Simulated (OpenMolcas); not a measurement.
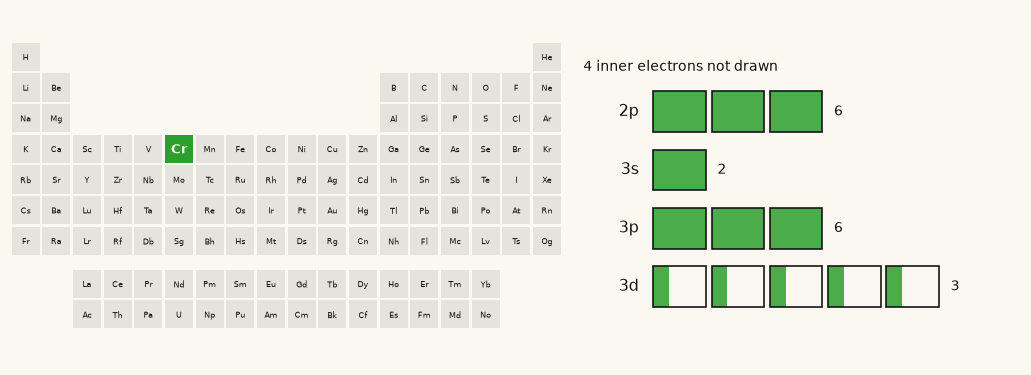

Figure 1. Left, the place of chromium in the periodic table; right, the outer shells of the leading configuration of the lowest level: a box for each of the 2l + 1 orbitals, shaded by the share of the shell that is filled, with the electron count at the right.

# Run report: Cr³⁺, multiconfigurational calculation

System: Cr³⁺, among 6 point charges of −1.5 e at 2.09 Å, trigonal antiprism (D3d), axial distortion 1.29, whose field is part of the energies.
Method: state-averaged SS-CASPT2, IPEA shift 0.25, imaginary shift 0.1 hartree, closed shells 3s 3p correlated, active space 3 electrons in the shell 3d, basis ANO-RCC-VTZP, DKH2 scalar Hamiltonian, spin-orbit coupling by RASSI with atomic mean-field integrals (OpenMolcas).

### The input
```
&GATEWAY
Coord
1

Cr 0.0 0.0 0.0
Basis=ANO-RCC-VTZP
Group=XYZ
NoMove
AngMom=0.0 0.0 0.0
AMFI
XField
3 Angstrom 0
0.000000 1.971444 0.693909 -1.500000
1.707320 -0.985722 0.693909 -1.500000
1.707320 0.985722 -0.693909 -1.500000
&SEWARD
&RASSCF
FileOrb=start.orb
Symmetry=1
Spin=4
nActEl=3 0 0
Inactive=3 6
Ras2=5 0
CIRoot=10 10 1
SDav=10
CIMx=300
Iter=120 100
PrWF=0.3
OrbListing=Nothing
MaxOrb=0
>>> COPY $Project.JobIph JOB001
&RASSCF
FileOrb=start.orb
Symmetry=1
Spin=2
nActEl=3 0 0
Inactive=3 6
Ras2=5 0
CIRoot=40 40 1
SDav=40
CIMx=300
Iter=120 100
PrWF=0.3
OrbListing=Nothing
MaxOrb=0
>>> COPY $Project.JobIph JOB002
&RASSI
NrOfJobIphs=2 10 40
1 2 3 4 5 6 7 8 9 10
1 2 3 4 5 6 7 8 9 10 11 12 13 14 15 16 17 18 19 20 21 22 23 24 25 26 27
28 29 30 31 32 33 34 35 36 37 38 39 40
IphNames
JOB001
JOB002
EJob
SpinOrbit
DIPRint=1.0
SOCoupling=1000.0
Subsets=2
Property=9
'ANGMOM' 1 'ANGMOM' 2 'ANGMOM' 3 'MLTPL  1' 1 'MLTPL  1' 2 'MLTPL  1' 3
'AMFI' 1 'AMFI' 2 'AMFI' 3
SOProperty=3
'ANGMOM' 1 'ANGMOM' 2 'ANGMOM' 3
>>> COPY JOB001 $Project.JobIph
&CASPT2
Multistate=10 1 2 3 4 5 6 7 8 9 10
NoMult
Frozen=2 3
IPEA=0.25
Imaginary=0.1
MaxIter=60
WThr=0.0 0.3 0.05
PrWF=0.5
NoMix
>>> COPY JOB002 $Project.JobIph
&CASPT2
Multistate=40 1 2 3 4 5 6 7 8 9 10 11 12 13 14 15 16 17 18 19 20 21 22
23 24 25 26 27 28 29 30 31 32 33 34 35 36 37 38 39 40
NoMult
Frozen=2 3
IPEA=0.25
Imaginary=0.1
MaxIter=60
WThr=0.0 0.3 0.05
PrWF=0.5
NoMix
```

The file start.orb holds starting orbitals from an earlier step. A driver script formed the levels outside the program, from RASSI's spin-orbit matrix and the CASPT2 energies (for multi-state variants, the effective Hamiltonian), averaged over the components of each term or state. The log and the time are those of the CASPT2 step.

Hardware: 1 thread of Intel Xeon (Granite Rapids), 64 GiB of memory available, shared host.

Run as:
```bash
OMP_NUM_THREADS=1 MOLCAS_MEM=1689 MOLCAS_PROJECT=a pymolcas a.inp > a.log  # once for each step of the input, in one work folder
```

### Log (extracts)
```
--- CASPT2 ---
Orbital specifications:
      -----------------------

      Symmetry species                           1   2
                                                ag  au
      Frozen orbitals                            2   3
      Inactive orbitals                          1   3
      Active orbitals                            5   0
      Secondary orbitals                        22  23
      Deleted orbitals                           0   0
      Number of basis functions                 30  29
Type of calculation                        SS-CASPT2
      Fock operator                              state-specific
      IPEA shift                                 0.25
      Real shift                                 0.00
      Imaginary shift                            0.10
      The input orbitals will be transformed to quasi-canonical
Reference energy:       -1054.6343406483
      E2 (Non-variational):      -0.3363105960
      Shift correction:          -0.0000786543
      E2 (Variational):          -0.3363892503
      Total energy:           -1054.9707298986
      Residual norm:              0.0000005020
      Reference weight:           0.95649
      Contributions to the CASPT2 correlation energy
      Active & Virtual Only:         -0.0211411307
      One Inactive Excited:          -0.1529293716
      Two Inactive Excited:          -0.1622400937
Reference energy:       -1054.6280520611
      E2 (Non-variational):      -0.3389138762
      Shift correction:          -0.0000831792
      E2 (Variational):          -0.3389970554
      Total energy:           -1054.9670491165
      Residual norm:              0.0000001193
      Reference weight:           0.95550
      Contributions to the CASPT2 correlation energy
      Active & Virtual Only:         -0.0212791798
      One Inactive Excited:          -0.1546016858
      Two Inactive Excited:          -0.1630330106
::    CASPT2 Root  1     Total energy:  -1054.97072990
::    CASPT2 Root  2     Total energy:  -1054.96704912
::    CASPT2 Root  3     Total energy:  -1054.95492047
::    CASPT2 Root  4     Total energy:  -1054.95498216
::    CASPT2 Root  5     Total energy:  -1054.95012071
::    CASPT2 Root  6     Total energy:  -1054.95047315
::    CASPT2 Root  7     Total energy:  -1054.95053378
::    CASPT2 Root  8     Total energy:  -1054.90563669
::    CASPT2 Root  9     Total energy:  -1054.86787695
::    CASPT2 Root 10     Total energy:  -1054.86800765
--- CASPT2 ---
Orbital specifications:
      -----------------------

      Symmetry species                           1   2
                                                ag  au
      Frozen orbitals                            2   3
      Inactive orbitals                          1   3
      Active orbitals                            5   0
      Secondary orbitals                        22  23
      Deleted orbitals                           0   0
      Number of basis functions                 30  29
Type of calculation                        SS-CASPT2
      Fock operator                              state-specific
      IPEA shift                                 0.25
      Real shift                                 0.00
      Imaginary shift                            0.10
      The input orbitals will be transformed to quasi-canonical
Reference energy:       -1054.5498163257
      E2 (Non-variational):      -0.3479642531
      Shift correction:          -0.0001089694
      E2 (Variational):          -0.3480732226
      Total energy:           -1054.8978895483
      Residual norm:              0.0000002501
      Reference weight:           0.95301
      Contributions to the CASPT2 correlation energy
      Active & Virtual Only:         -0.0282099275
      One Inactive Excited:          -0.1559826072
      Two Inactive Excited:          -0.1637717184
Reference energy:       -1054.5498163253
      E2 (Non-variational):      -0.3478564957
      Shift correction:          -0.0001085691
      E2 (Variational):          -0.3479650649
      Total energy:           -1054.8977813902
      Residual norm:              0.0000002463
      Reference weight:           0.95307
      Contributions to the CASPT2 correlation energy
      Active & Virtual Only:         -0.0281531823
      One Inactive Excited:          -0.1559298623
      Two Inactive Excited:          -0.1637734512
::    CASPT2 Root  1     Total energy:  -1054.89788955
::    CASPT2 Root  2     Total energy:  -1054.89778139
::    CASPT2 Root  3     Total energy:  -1054.89554473
::    CASPT2 Root  4     Total energy:  -1054.89862140
::    CASPT2 Root  5     Total energy:  -1054.89849394
::    CASPT2 Root  6     Total energy:  -1054.89661016
::    CASPT2 Root  7     Total energy:  -1054.89105292
::    CASPT2 Root  8     Total energy:  -1054.88584936
::    CASPT2 Root  9     Total energy:  -1054.88583356
::    CASPT2 Root 10     Total energy:  -1054.88481678
::    CASPT2 Root 11     Total energy:  -1054.88481089
::    CASPT2 Root 12     Total energy:  -1054.87747707
::    CASPT2 Root 13     Total energy:  -1054.87360769
::    CASPT2 Root 14     Total energy:  -1054.87361600
::    CASPT2 Root 15     Total energy:  -1054.87410030
::    CASPT2 Root 16     Total energy:  -1054.87408263
::    CASPT2 Root 17     Total energy:  -1054.86300718
::    CASPT2 Root 18     Total energy:  -1054.86747003
::    CASPT2 Root 19     Total energy:  -1054.86752144
::    CASPT2 Root 20     Total energy:  -1054.86223079
::    CASPT2 Root 21     Total energy:  -1054.85668938
::    CASPT2 Root 22     Total energy:  -1054.84222944
::    CASPT2 Root 23     Total energy:  -1054.84210159
::    CASPT2 Root 24     Total energy:  -1054.84993063
::    CASPT2 Root 25     Total energy:  -1054.84992064
::    CASPT2 Root 26     Total energy:  -1054.84713465
::    CASPT2 Root 27     Total energy:  -1054.82231706
::    CASPT2 Root 28     Total energy:  -1054.82235595
::    CASPT2 Root 29     Total energy:  -1054.79495300
::    CASPT2 Root 30     Total energy:  -1054.79314630
```

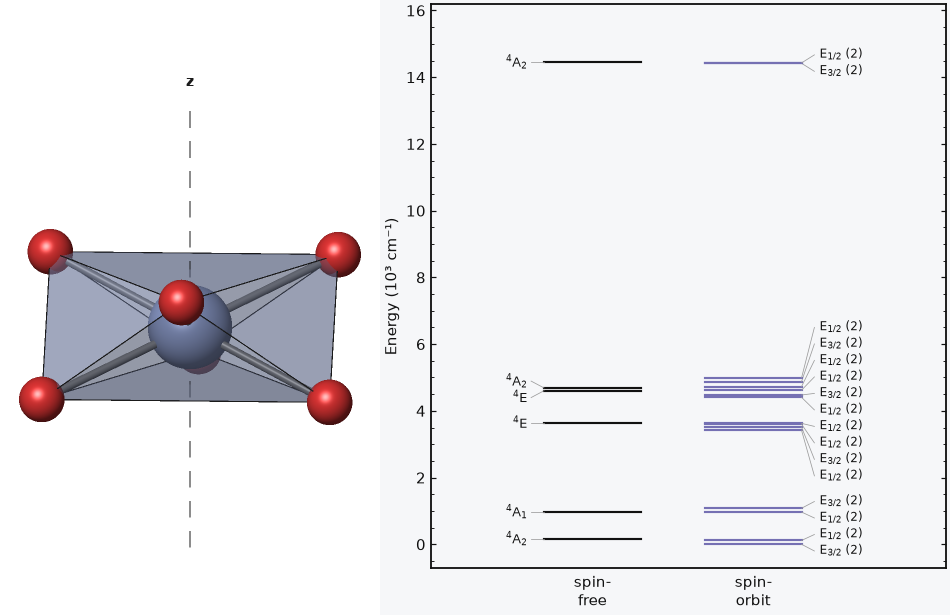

Figure 2. Cr³⁺ (3d³) among 6 point charges of −1.5 e at 2.09 Å, arranged as: trigonal antiprism (D3d), axial distortion 1.29, with its levels. Labels give the representation in O, Td, D4 or D3 as the site allows (double group for half-integer spin) where it could be assigned and, in brackets, the degeneracy; spin-free states, where drawn, share the zero of the spin-orbit levels. The ground level is E₃/₂, a Kramers doublet, 100 % from states of spin multiplicity 4. Its principal g values are 0.00, 0.00 and 2.58, easy-axis. The next level lies at 115 cm⁻¹ (E₁/₂). The lowest spin-free state is ⁴A₂, from the free-ion F term; of the same spin there follow at 808 cm⁻¹ (⁴A₁), 3,460 cm⁻¹ (⁴E) and 4,440 cm⁻¹ (⁴E) above it.

### Summary

- outcome: converged
- energy of the lowest spin-free term: −1054.97073 hartree
- energy of the lowest spin-orbit level: −1054.97147 hartree
- CASPT2 correlation energy: −0.3364 hartree
- largest spread among components of a term: 28.7 cm⁻¹
- lowest reference weight: 0.945
- wall time: 4.2 s

### Notes

Caveats: point charges lack covalency, field too small at true ligand charges.
